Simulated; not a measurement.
**Optical response of a layer of Ba2P (model structure)**

Aim: how much light one layer of Ba2P (model structure) absorbs, and at which energies. The cell was made here by substitution or stacking, whether or not such a phase is known.

Calculated with an electronic-structure code; DFT, PBE, plane-wave PAW, default files, scalar-relativistic, independent-particle optical response without local fields.

### Step 1. Starting point

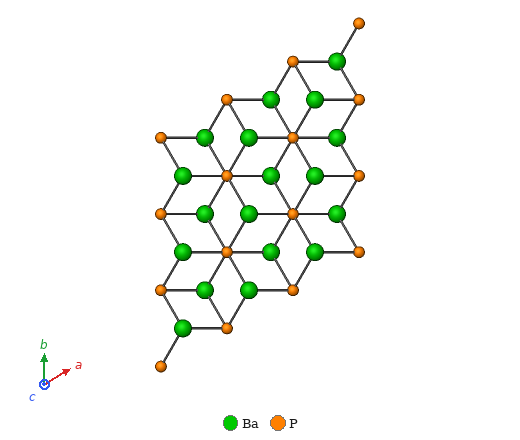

The starting structure, seen from above (barium green, phosphorus orange). 3×3×1 cells are drawn. Some periodic images of atoms are drawn too.

The cell holds 3 atoms: 2 Ba and 1 P. Cell: a = 4.290 Å, b = 4.290 Å, c = 30.186 Å, α = 90.0°, β = 90.0°, γ = 60.0°. All N replaced by P in a single layer of Ba2N. Vacuum lies along c. The height across the vacuum is the one that the program set for its solve, not the one typed.

### Step 2. Relaxation

The structure was built or cut out here, so it is relaxed before any spectrum is computed.

This step: DFT, PBE, plane-wave PAW, default files, scalar-relativistic, relaxation.

input.yaml

```yaml
crystal:
  lattice:
    - [4.28955808, 0.0, 0.0]
    - [2.14477904, 3.71486627, 0.0]
    - [0.0, 0.0, 18.9988205]
  atoms:
    - { symbol: Ba, position: [0.33333333, 0.33333333, 0.58402512] }
    - { symbol: Ba, position: [0.66666667, 0.66666667, 0.41597488] }
    - { symbol: P, position: [0.0, 0.0, 0.5] }
  periodic: [true, true, false]
kpoints:
  mp_grid: { grid: [7, 7, 1] }
scf:
  occupations: { method: fermi_dirac, width: 0.05 }
hamiltonian:
  xc: pbe
  pseudopotentials: { kind: paw }
output:
  forces: true
  stress: true
relax:
  f_tol: 0.02
  max_steps: 50
  cell: {}
```

Started as:

```
dft run input.yaml --threads 4 --pin off --max-ram 8192MiB --backend cpu --events-out ev --progress --plain --runs-dir out
```

Numbers of over 12 decimals in the logs are rounded to 6 here.

Output:

```text
Warning: crystal.periodic: the lattice vector that does not repeat stood 0.000° off the slab's normal, 18.999 Å along it as the deck builds it. The run solves the slab on a vector along the normal, 30.186 Å long, with every atom where it was (on the deck's vector they left 15.81 Å outside them, and the widest stretch free of ions among them is 1.60 Å). A fractional position that the run reports is one of the run's ce [...]
crystal.periodic: the lattice vector that does not repeat stood 0.000° off the slab's normal, 18.999 Å along it as the deck builds it. The run solves the slab on a vector along the normal, 30.186 Å long, with every atom where it was (on the deck's vector they left 15.81 Å outside them, and the widest stretch free of ions among them is 1.60 Å). A fractional position that the run reports is one of the run's cell, which [...]
Engine: dft, x86_64-unknown-linux-gnu
Pseudopotentials: kind: paw
Pseudopotential: Ba, paw, valence charge 10, recommended cutoff 420 eV (normal), Ba.paw
Pseudopotential: P, paw, valence charge 5, recommended cutoff 420 eV (normal), P.paw
Functional definition: PBE
  parameter kappa = 0.804
  parameter beta = 0.066725
  exchange = pbe_x(kappa = kappa, mu = beta*pi^2/3)
  correlation = pbe_c(beta = beta)
Crystal: 3 atoms, lattice volume = 481.010 Å³
Basis set: ecut = 420 eV, 9371 PW (Γ), exchange–correlation on 60×60×432 points (8 copies of the dense FFT grid, shifted against one another)
Bands: 17, of which v1, the nominal top of the filled ones, is band 13 counted from 1 (12 counted from 0)
Symmetry: 12 space group operations
Space group: P-3m1 (ITA 164), of the structure as read, at distance tolerance 7.8e-5 Å
k-points: 8 of 49
Non-local potential: Ba, projectors of the file, l = 0: 3, l = 1: 2, l = 2: 2, l = 3: 2
Non-local potential: P, projectors of the file, l = 0: 2, l = 1: 2, l = 2: 2
PAW form: soft (Blöchl's): semilocal exchange-correlation on the pseudo side does not see the compensation charge
PAW one-centre angular grid: Ba, 194 points (default); XC on 64 Gauss nodes
PAW one-centre angular grid: P, 110 points (default); XC on 64 Gauss nodes
Initial density: superposition of atomic densities (neutral atoms: chi_scale 0, normalization atom), corrected by the library's trained network
Initial wavefunctions: pseudopotential atomic-orbital guess
Functional: x = pbe(κ = 0.804, μ = 0.219515), c = pbe(β = 0.066725)
SCF iter   1: F=—  HF=-12656.406613 eV  |F-HF|=—  |Δ(HF+E_count)|=         —  Δρ=1.67e-3  dr2=1.72e-1  ethr=1.77e-3  ⟨swp⟩=21.6  Hψ=1806  notcnv=0
preconditioner: auto → LDOS  [metal: Δε(μ)=0.058 eV  Ē_g=4.667 eV  σ=0.050 eV  W_gap=0.26  n_scr=16 (ndim 8)  ℏωp=5.1 eV  f_vac=0.673  D(μ)=5.21/eV (n_scr^D=12)  β→1.0]
SCF iter   2: F=—  HF=-12656.387559 eV  |F-HF|=—  |Δ(HF+E_count)|=   1.91e-2  Δρ=6.67e-4  dr2=9.53e-3  ethr=6.87e-4  ⟨swp⟩=3.8  Hψ=263  notcnv=0
SCF iter   3: F=—  HF=-12656.392214 eV  |F-HF|=—  |Δ(HF+E_count)|=   4.66e-3  Δρ=3.85e-4  dr2=9.86e-4  ethr=3.81e-5  ⟨swp⟩=3.6  Hψ=296  notcnv=0
SCF iter   4: F=—  HF=-12656.392526 eV  |F-HF|=—  |Δ(HF+E_count)|=   3.12e-4  Δρ=1.21e-4  dr2=1.67e-4  ethr=3.95e-6  ⟨swp⟩=2.8  Hψ=228  notcnv=0
SCF iter   5: F=—  HF=-12656.392571 eV  |F-HF|=—  |Δ(HF+E_count)|=   4.49e-5  Δρ=3.68e-5  dr2=1.20e-5  ethr=6.68e-7  ⟨swp⟩=3.2  Hψ=251  notcnv=0
SCF iter   6: F=—  HF=-12656.392490 eV  |F-HF|=—  |Δ(HF+E_count)|=   8.14e-5  Δρ=1.29e-5  dr2=3.17e-6  ethr=4.81e-8  ⟨swp⟩=3.2  Hψ=295  notcnv=0
SCF iter   7: F=—  HF=-12656.392490 eV  |F-HF|=—  |Δ(HF+E_count)|=   7.25e-7  Δρ=5.79e-6  dr2=7.95e-7  ethr=1.27e-8  ⟨swp⟩=2.6  Hψ=261  notcnv=0
SCF iter   8: F=—  HF=-12656.392491 eV  |F-HF|=—  |Δ(HF+E_count)|=   2.28e-7  Δρ=2.28e-6  dr2=1.95e-7  ethr=3.18e-9  ⟨swp⟩=2.1  Hψ=189  notcnv=0
SCF iter   9: F=-12656.392491 eV  HF=-12656.392491 eV  |F-HF|=1.36e-9  |Δ(HF+E_count)|=   1.95e-8  Δρ=3.24e-7  dr2=4.82e-9  ethr=4.00e-10  ⟨swp⟩=6.1  Hψ=603  notcnv=0
SCF 1 converged in 9 iterations: F = -12656.392491 eV  dr2 = 4.82e-9
  greatest PAW one-centre occupation: 0.956 electrons in one spin orbital (limit 2), on the Ba atom at site 1 (counted from 0), in its partial waves of l = 0
relax step   1: F+E_penalty+E_count = -12656.39249068 eV  Δ(F+E_penalty+E_count) = +0.000e0 eV  max|allowed force component| = 1.453e0 eV/Å  Δτ_max = 0.0000 Å  P = +5.185 N/m  Ω = 481.010 Å³  fix = [c, alpha, beta]  reactions: c +0.000 N/m  (9 SCF iters, dr2 threshold 1.00e-7 eV, accepted)
Crystal: 3 atoms, lattice volume = 491.002 Å³
Basis set: ecut = 420 eV, 9659 PW (Γ), exchange–correlation on 60×60×432 points (8 copies of the dense FFT grid, shifted against one another)
Initial density: handed on by an earlier stage of this run
Initial wavefunctions: those handed on with the density
iter 1 solved again at ethr=2.05e-3 eV; its pass at ethr=3.10e-3 eV (dr2=5.13e-1 eV) is discarded
SCF iter   1: F=—  HF=-12656.823958 eV  |F-HF|=—  |Δ(HF+E_count)|=         —  Δρ=4.50e-3  dr2=5.14e-1  ethr=2.05e-3  ⟨swp⟩=2.0  Hψ=1429  notcnv=0
preconditioner: auto → LDOS  [metal: Δε(μ)=0.113 eV  Ē_g=4.135 eV  σ=0.050 eV  W_gap=0.45  n_scr=14 (ndim 8)  ℏωp=5.0 eV  f_vac=0.660  D(μ)=3.95/eV (n_scr^D=10)  β→1.0]
SCF iter   2: F=—  HF=-12656.743678 eV  |F-HF|=—  |Δ(HF+E_count)|=   8.03e-2  Δρ=1.61e-3  dr2=1.63e-2  ethr=2.05e-3  ⟨swp⟩=3.5  Hψ=258  notcnv=0
SCF iter   3: F=—  HF=-12656.746299 eV  |F-HF|=—  |Δ(HF+E_count)|=   2.62e-3  Δρ=4.40e-4  dr2=3.43e-3  ethr=6.51e-5  ⟨swp⟩=3.5  Hψ=395  notcnv=0
SCF iter   4: F=—  HF=-12656.746136 eV  |F-HF|=—  |Δ(HF+E_count)|=   1.62e-4  Δρ=1.81e-4  dr2=4.65e-4  ethr=1.37e-5  ⟨swp⟩=2.4  Hψ=242  notcnv=0
SCF iter   5: F=—  HF=-12656.746195 eV  |F-HF|=—  |Δ(HF+E_count)|=   5.93e-5  Δρ=7.48e-5  dr2=1.03e-4  ethr=1.86e-6  ⟨swp⟩=3.1  Hψ=243  notcnv=0
SCF iter   6: F=—  HF=-12656.746134 eV  |F-HF|=—  |Δ(HF+E_count)|=   6.19e-5  Δρ=2.50e-5  dr2=2.72e-5  ethr=4.14e-7  ⟨swp⟩=2.6  Hψ=222  notcnv=0
SCF iter   7: F=—  HF=-12656.746140 eV  |F-HF|=—  |Δ(HF+E_count)|=   5.94e-6  Δρ=1.40e-5  dr2=3.61e-6  ethr=1.09e-7  ⟨swp⟩=2.5  Hψ=220  notcnv=0
SCF iter   8: F=—  HF=-12656.746141 eV  |F-HF|=—  |Δ(HF+E_count)|=   1.70e-6  Δρ=5.46e-6  dr2=6.29e-7  ethr=1.44e-8  ⟨swp⟩=3.2  Hψ=291  notcnv=0
SCF iter   9: F=-12656.746142 eV  HF=-12656.746142 eV  |F-HF|=1.36e-8  |Δ(HF+E_count)|=   4.51e-7  Δρ=2.09e-6  dr2=8.85e-8  ethr=1.20e-9  ⟨swp⟩=6.2  Hψ=588  notcnv=0
SCF 2 converged in 9 iterations: F = -12656.746142 eV  dr2 = 8.85e-8
relax step   2: F+E_penalty+E_count = -12656.74614167 eV  Δ(F+E_penalty+E_count) = -3.537e-1 eV  max|allowed force component| = 2.011e-2 eV/Å  Δτ_max = 0.1950 Å  P = +2.240 N/m  Ω = 491.002 Å³  energy of the carried Pulay correction = -5.892e-5 eV  fix = [c, alpha, beta]  reactions: c +0.000 N/m  (9 SCF iters, dr2 threshold 3.00e-7 eV, accepted)
Crystal: 3 atoms, lattice volume = 491.888 Å³
Basis set: ecut = 420 eV, 9683 PW (Γ), exchange–correlation on 60×60×432 points (8 copies of the dense FFT grid, shifted against one another)
iter 1 solved again at ethr=3.23e-7 eV; its pass at ethr=3.10e-3 eV (dr2=8.07e-5 eV) is discarded
SCF iter   1: F=—  HF=-12656.750203 eV  |F-HF|=—  |Δ(HF+E_count)|=         —  Δρ=3.75e-5  dr2=8.42e-5  ethr=3.23e-7  ⟨swp⟩=3.2  Hψ=1298  notcnv=0
preconditioner: auto → LDOS  [metal: Δε(μ)=0.071 eV  Ē_g=2.810 eV  σ=0.050 eV  W_gap=0.34  n_scr=14 (ndim 8)  ℏωp=4.4 eV  f_vac=0.662  D(μ)=4.03/eV (n_scr^D=10)  β→1.0]
SCF iter   2: F=—  HF=-12656.750194 eV  |F-HF|=—  |Δ(HF+E_count)|=   9.20e-6  Δρ=1.49e-5  dr2=1.17e-5  ethr=3.23e-7  ⟨swp⟩=1.4  Hψ=141  notcnv=0
SCF iter   3: F=—  HF=-12656.750195 eV  |F-HF|=—  |Δ(HF+E_count)|=   1.57e-6  Δρ=8.53e-6  dr2=9.62e-7  ethr=4.67e-8  ⟨swp⟩=3.1  Hψ=237  notcnv=0
SCF iter   4: F=-12656.750195 eV  HF=-12656.750195 eV  |F-HF|=4.26e-8  |Δ(HF+E_count)|=   1.30e-7  Δρ=2.67e-6  dr2=9.10e-8  ethr=1.20e-9  ⟨swp⟩=6.8  Hψ=622  notcnv=0
SCF 3 converged in 4 iterations: F = -12656.750195 eV  dr2 = 9.10e-8
relax step   3: F+E_penalty+E_count = -12656.75019523 eV  Δ(F+E_penalty+E_count) = -4.054e-3 eV  max|allowed force component| = 1.320e-2 eV/Å  Δτ_max = 0.0001 Å  P = +2.195 N/m  Ω = 491.888 Å³  energy of the carried Pulay correction = -6.409e-5 eV  fix = [c, alpha, beta]  reactions: c +0.000 N/m  (4 SCF iters, dr2 threshold 3.00e-7 eV, accepted)
[...]
relax step   4: F+E_penalty+E_count = -12656.87915847 eV  Δ(F+E_penalty+E_count) = -1.290e-1 eV  max|allowed force component| = 5.907e-2 eV/Å  Δτ_max = 0.0552 Å  P = +0.405 N/m  Ω = 540.502 Å³  energy of the carried Pulay correction = -3.339e-4 eV  fix = [c, alpha, beta]  reactions: c +0.000 N/m  (8 SCF iters, dr2 threshold 3.00e-7 eV, accepted)
[...]
relax step   5: F+E_penalty+E_count = -12656.88784683 eV  Δ(F+E_penalty+E_count) = -8.688e-3 eV  max|allowed force component| = 3.283e-2 eV/Å  Δτ_max = 0.0270 Å  P = +0.008 N/m  Ω = 555.523 Å³  energy of the carried Pulay correction = -4.121e-4 eV  fix = [c, alpha, beta]  reactions: c +0.000 N/m  (7 SCF iters, dr2 threshold 2.36e-7 eV, accepted)
[...]
relax step   6: F+E_penalty+E_count = -12656.88814878 eV  Δ(F+E_penalty+E_count) = -3.019e-4 eV  max|allowed force component| = 1.146e-2 eV/Å  Δτ_max = 0.0075 Å  P = -0.016 N/m  Ω = 557.517 Å³  energy of the carried Pulay correction = -4.224e-4 eV  fix = [c, alpha, beta]  reactions: c -0.000 N/m  (6 SCF iters, dr2 threshold 6.74e-8 eV, accepted)
Basis set: ecut = 420 eV, 10931 PW (Γ), exchange–correlation on 64×64×432 points (8 copies of the dense FFT grid, shifted against one another)
Initial wavefunctions: pseudopotential atomic-orbital guess (no wavefunctions were taken with the density)
iter 1 solved again at ethr=8.27e-7 eV; its pass at ethr=3.10e-3 eV (dr2=2.07e-4 eV) is discarded
SCF iter   1: F=—  HF=-12656.889811 eV  |F-HF|=—  |Δ(HF+E_count)|=         —  Δρ=4.18e-5  dr2=1.16e-6  ethr=8.27e-7  ⟨swp⟩=4.8  Hψ=2054  notcnv=0
preconditioner: auto → LDOS  [metal: Δε(μ)=0.047 eV  Ē_g=2.791 eV  σ=0.050 eV  W_gap=0.23  n_scr=44 (ndim 8)  ℏωp=4.2 eV  f_vac=0.662  D(μ)=5.32/eV (n_scr^D=12)  β→1.0]
SCF iter   2: F=—  HF=-12656.889926 eV  |F-HF|=—  |Δ(HF+E_count)|=   1.15e-4  Δρ=2.36e-6  dr2=2.47e-8  ethr=4.65e-9  ⟨swp⟩=3.9  Hψ=340  notcnv=0
SCF iter   3: F=—  HF=-12656.889926 eV  |F-HF|=—  |Δ(HF+E_count)|=   1.07e-7  Δρ=6.79e-7  dr2=1.42e-8  ethr=9.88e-11  ⟨swp⟩=2.8  Hψ=280  notcnv=0
SCF iter   4: F=—  HF=-12656.889926 eV  |F-HF|=—  |Δ(HF+E_count)|=   5.17e-9  Δρ=3.75e-7  dr2=2.64e-9  ethr=5.67e-11  ⟨swp⟩=2.5  Hψ=224  notcnv=0
SCF iter   5: F=—  HF=-12656.889926 eV  |F-HF|=—  |Δ(HF+E_count)|=   2.74e-9  Δρ=1.99e-7  dr2=7.89e-10  ethr=1.06e-11  ⟨swp⟩=3.0  Hψ=254  notcnv=0
SCF iter   6: F=—  HF=-12656.889926 eV  |F-HF|=—  |Δ(HF+E_count)|=   1.13e-9  Δρ=4.96e-8  dr2=6.48e-11  ethr=3.16e-12  ⟨swp⟩=3.0  Hψ=278  notcnv=0
SCF iter   7: F=-12656.889926 eV  HF=-12656.889926 eV  |F-HF|=5.09e-11  |Δ(HF+E_count)|=  8.55e-11  Δρ=2.11e-8  dr2=1.72e-11  ethr=1.00e-12  ⟨swp⟩=9.0  Hψ=822  notcnv=0
SCF 7 converged in 7 iterations: F = -12656.889926 eV  dr2 = 1.72e-11
relax step   7: F+E_penalty+E_count = -12656.88992580 eV  Δ(F+E_penalty+E_count) = -1.777e-3 eV  max|allowed force component| = 1.141e-2 eV/Å  Δτ_max = 0.0000 Å  P = +0.008 N/m  Ω = 557.517 Å³  fix = [c, alpha, beta]  reactions: c +0.000 N/m  stress off target by 8.24e-3 N/m on what of the cell is left free  SCF on the basis re-selected at this cell (its energy is not comparable with the rows above)  (7 SCF iters)
basis re-selected at this cell: Δ(F+E_penalty+E_count) = -1.777e-3 eV, ΔP = +0.025 N/m vs the last step (what re-selecting the basis moved, of the pressure what is left beyond the Pulay correction that the steps carried, after the strain that the cell walked since its last selection, with what the two solves' SCF thresholds leave and, on support functions, any second-order correction that the steps lacked; it is no measure of the basis error at this ecutwfc). The dense FFT grid was sized anew with the basis: this SCF ran on 32×32×216 points, the steps before it on 30×30×216, so part of this shift can come from that change (see relax.cell in the input reference). [rest of the remark cut]
SCF converged after 7 iterations
Free energy (F): -12656.889926 eV
Harris-Foulkes:  -12656.889926 eV  (|F-HF|=5.09e-11)
Internal energy: -12656.848460 eV  (E = F + TS)
E sigma→0 (E₀):  -12656.869193 eV
Entropy (-TS):   -0.041466 eV (-13.822 meV/atom)
Fermi energy:    -2.717577 eV
--- Per-component energies (eV) ---
  E_band       = -381.191429
  E_kinetic    = 405.332624
  E_local      = -18085.653538  (includes V_loc(G=0)·N_el)
  E_nonlocal   = 148.103916
  E_hartree    = 8780.260590
  E_xc         = -396.437542
  E_vxc        = -330.419184  (∫ρ·V_xc dr)
  E_paw        = -11021.033984  (= ΣΔE_a)
  E_vpaw       = -79.076991  (= ΣTr[D̂ρ^β])
  E_aug_tail   = -0.000000  (compensation charges beyond the density's cutoff)
  E_ewald      = 7512.579477
  E_smearing   = -0.041466  (= −TS)
  E_closure    = 0.000000  (closes the sum)
  Σ components = -12656.889926   (vs F -12656.889926, Δ=0.00e0)
--- Forces (eV/Å), atoms counted from 1 ---
  atom   1  Ba     0.00000000    -0.00000000    -0.01140863
  atom   2  Ba    -0.00000000     0.00000000     0.01140863
  atom   3  P      0.00000000     0.00000000     0.00000000
  max |Σ_I F_I| component: 1.16e-18 eV/Å
--- 2D stress c σ (N/m, compression-positive) ---
        0.008240       0.000000      -0.000000
        0.000000       0.008240      -0.000000
       -0.000000      -0.000000       0.000000
  P = ½ c Tr σ = 0.0082 N/m
--- Relaxed structure (6 steps of the walk, 6 accepted, 1 SCFs on fresh bases) ---
  F+E_penalty+E_count = -12656.88992580 eV   max|allowed force component| = 1.141e-2 eV/Å   (the final SCF, on the basis selected at the relaxed cell)
  cell:  # Å, volume = 557.5175 Å³
    - [4.618114, 0, 0]
    - [2.309057, 3.999404, 0]
    - [0, 0, 30.185513]
  atoms:
    - { symbol: Ba, position: [0.333333, 0.333333, 0.371069] }
    - { symbol: Ba, position: [0.666667, 0.666667, 0.258333] }
    - { symbol: P, position: [0, 0, 0.314701] }
```

Elapsed: 9 s, on 4 threads of Intel Xeon Platinum 8559C (Emerald Rapids), shared host; peak memory 0.85 GiB.

With the open boundary the program solves in a cell lengthened to 30.2 Å along the normal; volumes below are of that cell.

Step by step:

| step | energy less that of the first step (eV) | largest force component (eV/Å) | volume (Å³) |
| --- | --- | --- | --- |
| 1 | 0.0000 | 1.4529 | 481.01 |
| 2 | -0.3537 | 0.0201 | 491.00 |
| 3 | -0.3577 | 0.0132 | 491.89 |
| 4 | -0.4867 | 0.0591 | 540.50 |
| 5 | -0.4954 | 0.0328 | 555.52 |
| 6 | -0.4957 | 0.0115 | 557.52 |
| 7* | -0.4974 | 0.0114 | 557.52 |

Relaxation steps marked * repeat the geometry before them on a plane-wave basis chosen anew for their cell, so energy and pressure can jump there.

Forces are held to the 12 operations that the run works with; a distortion that breaks them can't arise in this run.

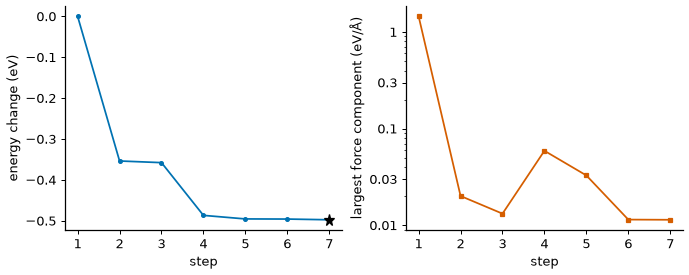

Energy and largest force along the relaxation. Stars mark steps on a basis chosen anew.

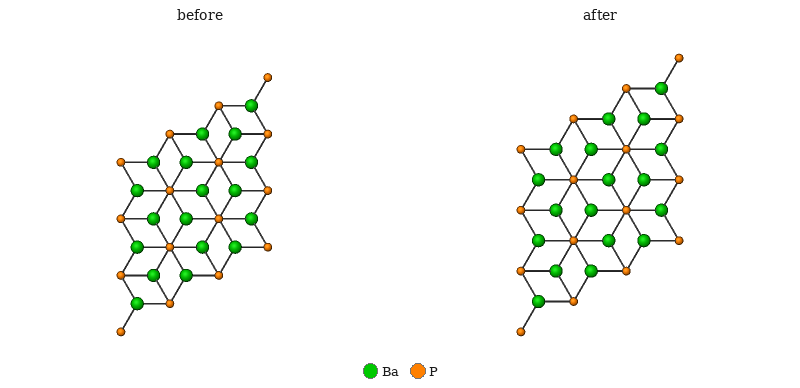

Before and after, at one scale.

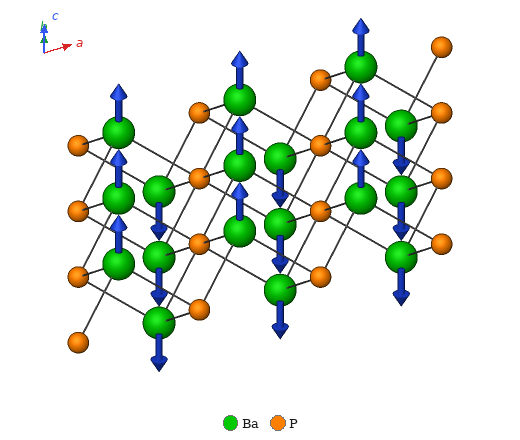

Displacements in the relaxation, exaggerated, measured against the changing cell; the longest in the cell stands for 0.11 Å. 3×3×1 cells are drawn. Some periodic images of atoms are drawn too.

| cell as run | before | after | change |
| --- | --- | --- | --- |
| a (Å) | 4.290 | 4.618 | +7.7 % |
| b (Å) | 4.290 | 4.618 | +7.7 % |

The atoms that moved most (Å, along periodic axes as changes of fractional coordinates times the final cell, across vacuum about the mean position):

| atom | dx | dy | dz | length |
| --- | --- | --- | --- | --- |
| Ba1 | 0.000 | 0.000 | 0.105 | 0.105 |
| Ba2 | 0.000 | 0.000 | -0.105 | 0.105 |

Final coordinates:

```xyz
3
Lattice="4.6181 0.0000 0.0000 2.3091 3.9994 0.0000 0.0000 0.0000 30.1855" Properties=species:S:1:pos:R:3
Ba    2.3091    1.3331   11.2009
Ba    4.6181    2.6663    7.7979
P     0.0000    0.0000    9.4994
```

The relaxation ends with a largest force component of 0.011 eV/Å.

[end of part 1 of 2]

[Logs are printed without paths, hosts, clocks, repeated set-up lines and the standing remarks that a program may print on its own settings, such as how far it seeks lower states.]

[Hosts, paths, dates, database ids (printed as entryN), source tags and the programs' standing remarks are cut or masked in the printed files.]
